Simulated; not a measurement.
**Run report: CdGeAs2, field-gradient calculation**

The run: field-gradient calculation of CdGeAs2 (8 atoms in the cell). Method and program: DFT, PBE, dispersion d3bj, plane waves, PAW, no spin polarisation.

The structure derives from a Materials Project entry. Figures and captions count atoms from 1; the log counts them from 0 in places.

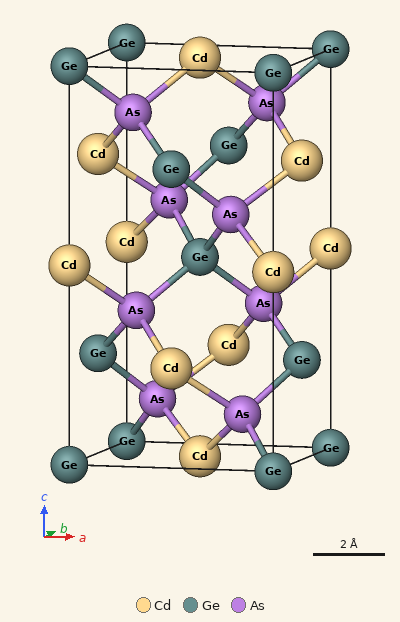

Figure 1. The input geometry (ball-and-stick view of the cell 2 times as large as that of the calculation, set on its symmetry axes, seen slightly off an axis). Near neighbours in the crystal (not all of them lie inside the picture): Cd has 4 As at 2.65 Å; Ge has 4 As at 2.45 Å; As has 2 Cd at 2.65 Å and 2 Ge at 2.45 Å.

**Input file**
```yaml
crystal:
  lattice:
    - [-2.9888745628, 2.9888745628, 5.6642966801]
    - [2.9888745628, -2.9888745628, 5.6642966801]
    - [2.9888745628, 2.9888745628, -5.6642966801]
  atoms:
    - { symbol: Cd, position: [0.25, 0.75, 0.5] }
    - { symbol: Cd, position: [0.5, 0.5, 0.0] }
    - { symbol: Ge, position: [0.0, 0.0, 0.0] }
    - { symbol: Ge, position: [0.75, 0.25, 0.5] }
    - { symbol: As, position: [0.875, 0.34621757, 0.97121757] }
    - { symbol: As, position: [0.65378243, 0.625, 0.52878243] }
    - { symbol: As, position: [0.375, 0.90378243, 0.02878243] }
    - { symbol: As, position: [0.09621757, 0.125, 0.47121757] }
kpoints:
  mp_grid: { grid: [7, 7, 7] }
scf:
  occupations: { method: fermi_dirac, width: 0.02 }
  initial_density: { chi_scale: 0.1 }
hamiltonian:
  xc: pbe
  pseudopotentials: { kind: paw }
  dispersion: d3bj
output:
  forces: true
  stress: true
  populations: true
  efg:
    quadrupole_moments_barn: { Ge: -0.196, As: 0.311 }
    contact_densities: true
  write_density: true
  write_potential: true
  elf: true
  volumetric_format: npy
```

Run on 1 thread of Arm Neoverse V2, 24 GiB of memory available, shared host.

Run as:
```bash
dft run input.yaml --threads 1 --pin off --max-ram 3072MiB --backend cpu --events-out ev --progress --plain --runs-dir out
```

**What the program printed**
```
Cd: output.efg is read without spin–orbit coupling, which moves field gradients at and beside such atoms by some per cent and up to a factor of two; PAW files take it under magnetization.noncollinear and magnetization.spin_orbit
Engine: dft, aarch64-unknown-linux-gnu
Pseudopotentials: kind: paw
Pseudopotential: Cd, paw, valence charge 20, recommended cutoff 420 eV (normal), Cd.paw
Pseudopotential: Ge, paw, valence charge 14, recommended cutoff 420 eV (normal), Ge.paw
Pseudopotential: As, paw, valence charge 15, recommended cutoff 420 eV (normal), As.paw
Functional definition: PBE
  parameter kappa = 0.804
  parameter beta = 0.06672455060314922
  exchange = pbe_x(kappa = kappa, mu = beta*pi^2/3)
  correlation = pbe_c(beta = beta)
Crystal: 8 atoms, lattice volume = 202.405 Å³
Basis set: ecut = 420 eV, 3943 PW (Γ), exchange–correlation on 96×96×96 points (8 copies of the dense FFT grid, shifted against one another)
Bands: 77, of which v1, the nominal top of the filled ones, is band 64 counted from 1 (63 counted from 0)
Symmetry: 8 space group operations
Space group: I-42d (ITA 122), of the structure as read, at distance tolerance 5.9e-5 Å
k-points: 40 of 343 (time reversal used)
Non-local potential: Cd, projectors of the file, l = 0: 3, l = 1: 2, l = 2: 2, l = 3: 1
Non-local potential: Ge, projectors of the file, l = 0: 2, l = 1: 2, l = 2: 3, l = 3: 1
Non-local potential: As, projectors of the file, l = 0: 2, l = 1: 2, l = 2: 3, l = 3: 1
PAW form: soft (Blöchl's): semilocal exchange-correlation on the pseudo side does not see the compensation charge
PAW one-centre angular grid: Cd, 590 points (default); XC on 64 Gauss nodes
PAW one-centre angular grid: Ge, 590 points (default); XC on 64 Gauss nodes
PAW one-centre angular grid: As, 590 points (default); XC on 64 Gauss nodes
Initial density: superposition of atomic densities (chi_scale 0.1, normalization cell, long waves kept (reshape's long-wave potential 0.03 eV rms))
Initial wavefunctions: pseudopotential atomic-orbital guess
Functional: x = pbe(κ = 0.804, μ = 0.2195149727645171), c = pbe(β = 0.06672455060314922)
SCF iter   1: F=—  HF=-44527.385053 eV  |F-HF|=—  |Δ(HF+E_count)|=         —  Δρ=3.54e-2  dr2=2.58e0  ethr=3.10e-3  ⟨swp⟩=6.0  Hψ=10517  notcnv=0
preconditioner: auto → Resta (q_TF=auto, 2.528 Å⁻¹)  ε∞=4.0  [insulator: Δε(μ)=0.157 eV  Ē_g=10.952 eV  σ=0.020 eV  W_gap=0.94  n_scr=60 (ndim 8)  ℏωp=18.8 eV  f_vac=0.051  D(μ)=0.03/eV (n_scr^D=0)  ε∞_Penn≈4.0]
SCF iter   2: F=—  HF=-44526.867471 eV  |F-HF|=—  |Δ(HF+E_count)|=   5.18e-1  Δρ=1.71e-2  dr2=5.14e-1  ethr=2.02e-3  ⟨swp⟩=2.0  Hψ=4664  notcnv=0  defer=285
SCF iter   3: F=—  HF=-44526.818895 eV  |F-HF|=—  |Δ(HF+E_count)|=   4.86e-2  Δρ=5.91e-3  dr2=7.19e-2  ethr=4.02e-4  ⟨swp⟩=2.0  Hψ=3147  notcnv=0  defer=285
SCF iter   4: F=—  HF=-44526.818782 eV  |F-HF|=—  |Δ(HF+E_count)|=   1.12e-4  Δρ=1.14e-3  dr2=3.96e-3  ethr=5.62e-5  ⟨swp⟩=2.0  Hψ=5163  notcnv=0  defer=289
SCF iter   5: F=—  HF=-44526.820604 eV  |F-HF|=—  |Δ(HF+E_count)|=   1.82e-3  Δρ=5.70e-4  dr2=7.50e-4  ethr=3.09e-6  ⟨swp⟩=2.0  Hψ=5309  notcnv=0  defer=293
SCF iter   6: F=—  HF=-44526.821343 eV  |F-HF|=—  |Δ(HF+E_count)|=   7.38e-4  Δρ=2.33e-4  dr2=1.38e-4  ethr=5.86e-7  ⟨swp⟩=2.0  Hψ=4620  notcnv=0  defer=293
SCF iter   7: F=—  HF=-44526.821555 eV  |F-HF|=—  |Δ(HF+E_count)|=   2.12e-4  Δρ=4.44e-5  dr2=3.30e-6  ethr=1.08e-7  ⟨swp⟩=2.0  Hψ=4227  notcnv=0  defer=293
SCF iter   8: F=—  HF=-44526.821584 eV  |F-HF|=—  |Δ(HF+E_count)|=   2.95e-5  Δρ=1.05e-5  dr2=2.45e-7  ethr=2.58e-9  ⟨swp⟩=2.0  Hψ=5274  notcnv=0  defer=293
SCF iter   9: F=-44526.821585 eV  HF=-44526.821585 eV  |F-HF|=8.68e-8  |Δ(HF+E_count)|=   6.43e-8  Δρ=4.77e-6  dr2=4.93e-8  ethr=7.81e-11  ⟨swp⟩=14.1  Hψ=23550  notcnv=0
SCF 1 converged in 9 iterations: F = -44526.821585 eV  dr2 = 4.93e-8
  Residual-converged pass: ⟨swp⟩=1.0  Hψ=3240  notcnv=0  max |occ|·‖R‖ = 7.1e-9 eV (tolerance 1.0e-8 eV)  dr2=4.93e-8  dr2_onsite=4.24e-8  max |Δocc| = 7.0e-13
  greatest PAW one-centre occupation: 1.000 electrons in one spin orbital (limit 2), on the Cd atom at site 1 (counted from 0), in its partial waves of l = 0
```

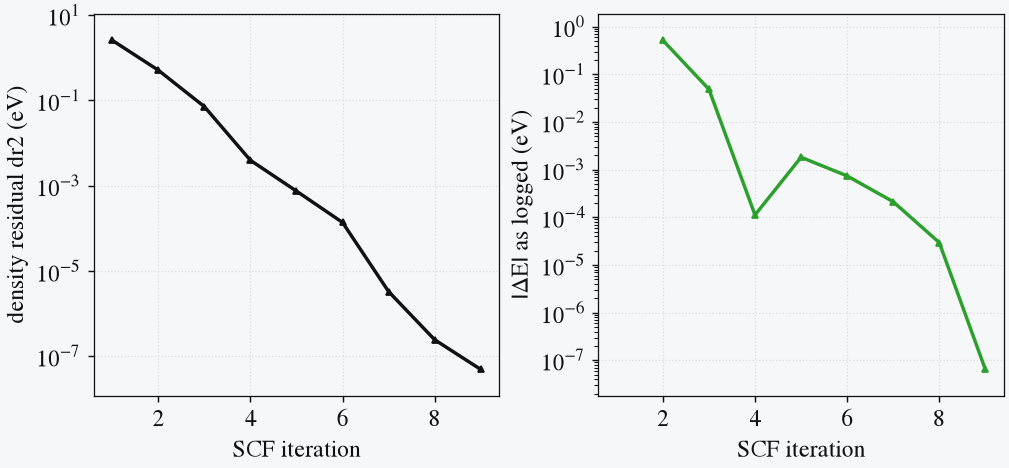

Figure 2. Convergence of the self-consistent field: density residual dr2 and size of the energy change against the SCF iteration. The residual falls at every step.

```
SCF converged after 9 iterations
Free energy (F): -44526.821585 eV
Harris-Foulkes:  -44526.821585 eV  (|F-HF|=8.68e-8)
Internal energy: -44526.821515 eV  (E = F + TS)
E sigma→0 (E₀):  -44526.821550 eV
Entropy (-TS):   -0.000069 eV (-0.009 meV/atom)
Fermi energy:    8.530220 eV
--- Per-component energies (eV) ---
  E_band       = -2322.598819
  E_kinetic    = 1643.957307
  E_local      = -20028.526848  (includes V_loc(G=0)·N_el)
  E_nonlocal   = -1779.571141
  E_hartree    = 9753.226489
  E_xc         = -821.261212
  E_vxc        = -889.227700  (∫ρ·V_xc dr)
  E_paw        = -19545.826375  (= ΣΔE_a)
  E_vpaw       = -775.682976  (= ΣTr[D̂ρ^β])
  E_aug_tail   = 0.000643  (compensation charges beyond the density's cutoff)
  E_ewald      = -13746.141730
  E_disp       = -2.678647  (pairwise vdW)
  E_smearing   = -0.000069  (= −TS)
  E_closure    = 0.000000  (closes the sum)
  Σ components = -44526.821585   (vs F -44526.821585, Δ=0.00e0)
--- Forces (eV/Å), atoms counted from 1 ---
  atom   1  Cd    -0.00000000    -0.00000000     0.00000000
  atom   2  Cd    -0.00000000     0.00000000     0.00000000
  atom   3  Ge     0.00000000     0.00000000    -0.00000000
  atom   4  Ge     0.00000000     0.00000000    -0.00000000
  atom   5  As     0.14229918    -0.00000000    -0.00000000
  atom   6  As     0.00000000    -0.14229918    -0.00000000
  atom   7  As    -0.14229918    -0.00000000    -0.00000000
  atom   8  As     0.00000000     0.14229918    -0.00000000
  max |Σ_I F_I| component: 1.95e-18 eV/Å
--- Stress (GPa, compression-positive) ---
       -0.138729       0.000000       0.000000
        0.000000      -0.138729      -0.000000
        0.000000      -0.000000      -0.261801
  P = ⅓ Tr σ = -0.1798 GPa (-1.798 kbar)
--- PAW observables at the nuclei: V_zz in 10²¹ V/m², potentials from the cell's mean, atoms counted from 1 ---
  atom   1  Cd V_zz =    +4.095308   η = 0.0000   by run symmetry: allowed
            electrostatic potential = -7704.725373 V   contact ρ = 1035929.685163 e/Å³
  atom   2  Cd V_zz =    +4.095308   η = 0.0000   by run symmetry: allowed
            electrostatic potential = -7704.725373 V   contact ρ = 1035929.685163 e/Å³
  atom   3  Ge V_zz =    +0.296652   η = 0.0000   by run symmetry: allowed   C_q = -1.4059 MHz
            electrostatic potential = -4320.676908 V   contact ρ = 210255.520587 e/Å³
  atom   4  Ge V_zz =    +0.296652   η = 0.0000   by run symmetry: allowed   C_q = -1.4059 MHz
            electrostatic potential = -4320.676908 V   contact ρ = 210255.520587 e/Å³
  atom   5  As V_zz =   -15.798587   η = 0.7425   by run symmetry: allowed   C_q = -118.8045 MHz
            electrostatic potential = -4514.391436 V   contact ρ = 235500.516429 e/Å³
  atom   6  As V_zz =   -15.798587   η = 0.7425   by run symmetry: allowed   C_q = -118.8045 MHz
            electrostatic potential = -4514.391436 V   contact ρ = 235500.516429 e/Å³
  atom   7  As V_zz =   -15.798587   η = 0.7425   by run symmetry: allowed   C_q = -118.8045 MHz
            electrostatic potential = -4514.391436 V   contact ρ = 235500.516429 e/Å³
  atom   8  As V_zz =   -15.798587   η = 0.7425   by run symmetry: allowed   C_q = -118.8045 MHz
            electrostatic potential = -4514.391436 V   contact ρ = 235500.516429 e/Å³
--- Band table (eV; the first three rows and the last of 40) ---
  k-point 0: bands = ["-93.7932", "-93.7931", "-54.8704", "-54.8701", "-54.8425", "-54.8425", "-54.8423", "-54.8423", "-26.7948", "-26.7947", "-26.7947", "-26.7946", "-26.7945", "-26.7940", "-26.7933", "-26.7933", "-26.7303", "-26.7298", "-26.7296", "-26.7296", "-26.7005", "-26.7002", "-26.6995", "-26.6995", "-26.6860", "-26.6860", "-26.6859", "-26.6859", "-16.3594", "-16.3594", "-16.3591", "-16.3552", "-16.3518", "-16.3518", "-16.3358", "-16.3343", "-16.3326", "-16.3309", "-4.3339", "-2.2123", "-2.2123", "-2.2055", "-0.7106", "0.1099", "0.1468", "0.1468", "0.2397", "0.2996", "0.2996", "0.3241", "0.5446", "0.5446", "0.5576", "1.9433", "4.4701", "4.5459", "4.5459", "4.9026", "5.4180", "6.3991", "6.3991", "8.2929", "8.3704", "8.3704", "8.5848", "9.8601", "10.2568", "11.4087", "11.4087", "11.8433", "12.3953", "13.0510", "13.3769", "13.3769", "14.5059", "14.5059", "14.5509"]
  k-point 1: bands = ["-93.7932", "-93.7931", "-54.8704", "-54.8702", "-54.8425", "-54.8425", "-54.8423", "-54.8423", "-26.7949", "-26.7947", "-26.7947", "-26.7946", "-26.7943", "-26.7939", "-26.7933", "-26.7933", "-26.7302", "-26.7298", "-26.7296", "-26.7296", "-26.7004", "-26.7001", "-26.6995", "-26.6995", "-26.6861", "-26.6860", "-26.6859", "-26.6859", "-16.3593", "-16.3593", "-16.3588", "-16.3552", "-16.3522", "-16.3521", "-16.3356", "-16.3344", "-16.3326", "-16.3310", "-4.2388", "-2.4163", "-2.2635", "-2.2139", "-0.5321", "0.0831", "0.1283", "0.1459", "0.2474", "0.2623", "0.2969", "0.3177", "0.4724", "0.5647", "0.6214", "2.0235", "4.3100", "4.6291", "4.6590", "5.1696", "5.3837", "6.4332", "6.4895", "6.9109", "8.1228", "8.2929", "9.5554", "10.1046", "11.0609", "11.2930", "11.3987", "12.2188", "12.4981", "12.8171", "13.1659", "13.5953", "14.1856", "14.4645", "15.4561"]
  k-point 2: bands = ["-93.7932", "-93.7931", "-54.8704", "-54.8702", "-54.8425", "-54.8425", "-54.8424", "-54.8424", "-26.7949", "-26.7948", "-26.7947", "-26.7946", "-26.7941", "-26.7938", "-26.7935", "-26.7934", "-26.7301", "-26.7297", "-26.7297", "-26.7297", "-26.7002", "-26.7000", "-26.6997", "-26.6997", "-26.6861", "-26.6861", "-26.6859", "-26.6858", "-16.3592", "-16.3592", "-16.3578", "-16.3549", "-16.3532", "-16.3527", "-16.3353", "-16.3345", "-16.3323", "-16.3312", "-3.9789", "-2.8222", "-2.3570", "-2.2515", "-0.1795", "0.0063", "0.1280", "0.1423", "0.2326", "0.2687", "0.2865", "0.3033", "0.4010", "0.5069", "0.7878", "1.9340", "3.9833", "4.5174", "4.9232", "5.5019", "5.7355", "6.0555", "6.8556", "7.0864", "7.4268", "8.0972", "9.9789", "10.2281", "10.9159", "11.4236", "12.2168", "12.3013", "12.5888", "12.9320", "13.5021", "13.5467", "14.2686", "14.2839", "15.3908"]
  k-point 39: bands = ["-93.7932", "-93.7932", "-54.8703", "-54.8703", "-54.8425", "-54.8425", "-54.8423", "-54.8423", "-26.7952", "-26.7952", "-26.7946", "-26.7946", "-26.7938", "-26.7937", "-26.7934", "-26.7934", "-26.7300", "-26.7300", "-26.7296", "-26.7296", "-26.7003", "-26.7003", "-26.6995", "-26.6995", "-26.6860", "-26.6860", "-26.6859", "-26.6859", "-16.3599", "-16.3597", "-16.3572", "-16.3570", "-16.3516", "-16.3513", "-16.3354", "-16.3353", "-16.3315", "-16.3314", "-3.5825", "-3.5275", "-2.2788", "-2.2196", "-0.0738", "-0.0605", "0.1845", "0.2012", "0.2435", "0.2706", "0.2821", "0.3150", "0.3636", "0.4361", "1.2831", "1.5967", "4.7097", "4.7243", "5.0930", "5.2866", "5.9954", "6.2602", "6.5322", "6.9306", "7.3188", "7.6303", "9.8149", "10.1453", "10.3476", "10.4800", "11.4238", "11.4295", "11.7252", "11.7458", "13.9867", "14.0902", "14.2868", "14.5740", "16.0589"]
--- Löwdin populations: 8 sites ---
  site symbol       q [e]
     0     Cd     18.8021
     1     Cd     18.8021
     2     Ge     13.7411
     3     Ge     13.7411
     4     As     15.5845
     5     As     15.5845
     6     As     15.5845
     7     As     15.5845
  spilling = 0.004496 (of n_electrons = 128.000000)
```

**File populations.tsv**
```
# site	symbol	l	j	q
# orbitals = lowdin
# n_electrons = 128.000000
# spilling = 0.004496
0	Cd	0_4S	-	1.993610
0	Cd	0_5S	-	0.850362
0	Cd	1_4P	-	5.997276
0	Cd	2_4D	-	9.960826
1	Cd	0_4S	-	1.993610
1	Cd	0_5S	-	0.850362
1	Cd	1_4P	-	5.997276
1	Cd	2_4D	-	9.960826
2	Ge	0_4S	-	1.365234
2	Ge	1_4P	-	2.378192
2	Ge	2_3D	-	9.997632
3	Ge	0_4S	-	1.365234
3	Ge	1_4P	-	2.378192
3	Ge	2_3D	-	9.997632
4	As	0_4S	-	1.703957
4	As	1_4P	-	3.882050
4	As	2_3D	-	9.998543
5	As	0_4S	-	1.703957
5	As	1_4P	-	3.882050
5	As	2_3D	-	9.998543
6	As	0_4S	-	1.703957
6	As	1_4P	-	3.882050
6	As	2_3D	-	9.998543
7	As	0_4S	-	1.703957
7	As	1_4P	-	3.882050
7	As	2_3D	-	9.998543
```

**File rho_z.tsv**
```
# z_ang	rho[e/angstrom^3]
# format = dft-planar-average/11
# lattice	-2.988874563	2.988874563	5.664296680
# lattice	2.988874563	-2.988874563	5.664296680
# lattice	2.988874563	2.988874563	-5.664296680
# sites	8
# site	48	2.988874563	-0.000000000	2.832148340
# site	48	0.000000000	0.000000000	5.664296680
# site	32	0.000000000	0.000000000	0.000000000
# site	32	-0.000000000	2.988874563	2.832148340
# site	33	1.322383136	4.483311844	1.416074170
# site	33	1.494437281	1.666491427	4.248222510
# site	33	1.666491427	-1.494437281	7.080370850
# site	33	1.494437281	1.322383136	-1.416074170
0.000000	1.499699e0
0.147242	1.435207e0
0.294483	1.263547e0
0.441725	1.035960e0
0.588967	8.045893e-1
0.736209	6.035545e-1
0.883450	4.468173e-1
1.030692	3.344768e-1
1.177934	2.595510e-1
1.325175	2.128682e-1
1.472417	1.859316e-1
1.619659	1.723054e-1
1.766901	1.681717e-1
1.914142	1.723054e-1
2.061384	1.859316e-1
2.208626	2.128682e-1
2.355867	2.595510e-1
2.503109	3.344768e-1
2.650351	4.468173e-1
2.797592	6.035545e-1
2.944834	8.045893e-1
3.092076	1.035960e0
3.239318	1.263547e0
3.386559	1.435207e0
3.533801	1.499699e0
3.681043	1.435207e0
3.828284	1.263547e0
3.975526	1.035960e0
4.122768	8.045893e-1
4.270010	6.035545e-1
4.417251	4.468173e-1
4.564493	3.344768e-1
4.711735	2.595510e-1
4.858976	2.128682e-1
5.006218	1.859316e-1
5.153460	1.723054e-1
5.300702	1.681717e-1
5.447943	1.723054e-1
5.595185	1.859316e-1
5.742427	2.128682e-1
5.889668	2.595510e-1
6.036910	3.344768e-1
6.184152	4.468173e-1
6.331394	6.035545e-1
6.478635	8.045893e-1
6.625877	1.035960e0
6.773119	1.263547e0
6.920360	1.435207e0
```

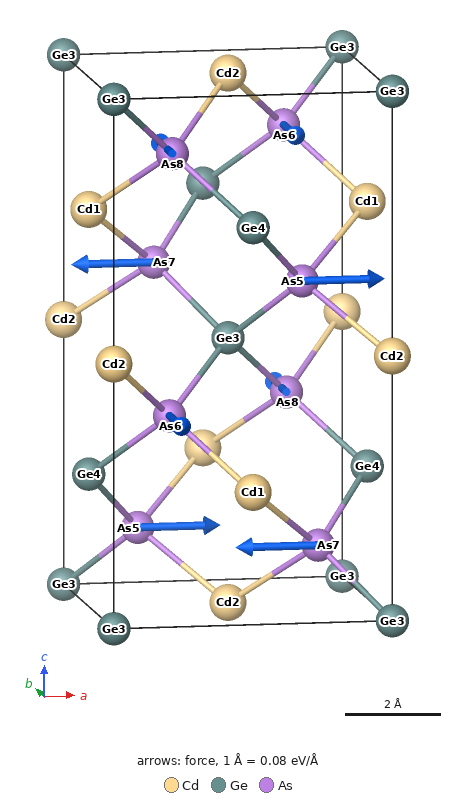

Figure 3. Forces on the atoms as blue arrows (ball-and-stick view of the cell 2 times as large as that of the calculation, set on its symmetry axes, seen slightly off an axis; atoms are numbered from 1 in the order of the input). The largest act on all 4 As atoms (0.14 eV/Å). The geometry is not a stationary point of this energy.

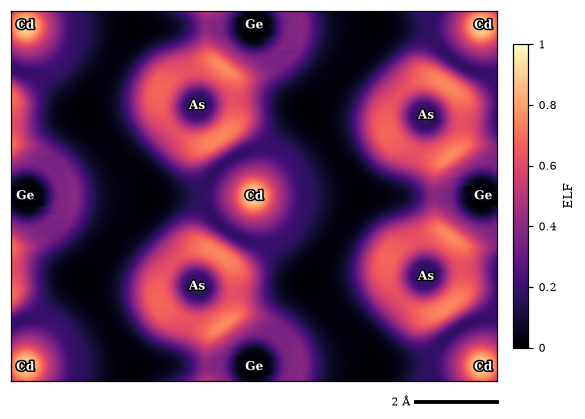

Figure 4. ELF on the (11̄0) plane of the conventional cell. The section cuts through Cd, Ge and As sites. Ge–As (2.45 Å): the ELF peaks at about 0.75 between the atoms (a shared electron pair). Cd–As (2.65 Å): the ELF is about 0.40 at the midpoint. The strong features right at Cd lie inside the PAW spheres (semicore, d or f shells) and say nothing about bonding. Core electrons are frozen (PAW), so the fields are smoothed inside the atomic spheres.

**Summary**

```json
{"quantity": "outcome", "value": "converged"}
{"quantity": "space group (tolerance 0.01 Å)", "value": "I-42d (122)"}
{"quantity": "electrons treated", "value": "128"}
{"quantity": "free energy", "value": "−44526.8216 eV"}
{"quantity": "Fermi energy", "value": "8.530 eV"}
{"quantity": "pressure", "value": "−0.18 GPa"}
{"quantity": "field gradient V_zz (10²¹ V/m²)", "value": "Cd 4.10, Cd 4.10, Ge 0.30, Ge 0.30, As −15.80, As −15.80, As −15.80, As −15.80"}
{"quantity": "largest force (length of the vector)", "value": "0.142 eV/Å"}
{"quantity": "wall time", "value": "96 s"}
{"quantity": "peak memory", "value": "0.73 GiB"}
```

**Remarks**

Settings chosen away from the usual ones: hamiltonian.dispersion = "d3bj", scf.initial_density.chi_scale = 0.1. Warnings of the run: the field gradients leave out spin–orbit coupling.
